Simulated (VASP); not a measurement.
# Electron bands of CdCl₂, by element

CdCl₂ in the tetragonal space group P4̄m2; a = 4.077 Å and c = 5.347 Å. Computed with PBEsol and spin–orbit coupling in VASP (8 × 8 × 6 k-points). The size of the dots shows how much of each state lies on each element, as shares of the weight projected on atoms.

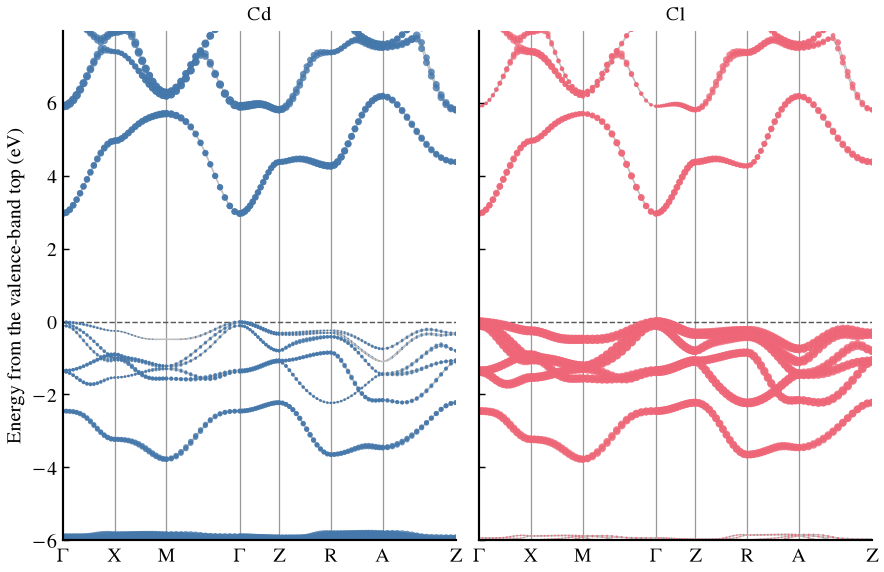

At the valence-band top, at Γ, 91 % of the weight lies on Cl and 9 % on Cd. At the conduction-band bottom, at Γ, 54 % of the weight lies on Cd and 46 % on Cl. Both band edges lie at Γ on this path. The smallest gap on the path, 2.96 eV, is a vertical one to within 0.01 eV. PBEsol as a rule gives too small a gap, so the measured one is probably larger. This is not the usual form of CdCl₂, which has the space group R3̄m.

Run time: 99 s on 4 MPI ranks of Intel Xeon Platinum 8488C (Sapphire Rapids), shared host (VASP, SCF and bands, PBEsol, spin-orbit, CdCl2, 3 atoms, k-mesh 8×8×6, cutoff 400 eV).
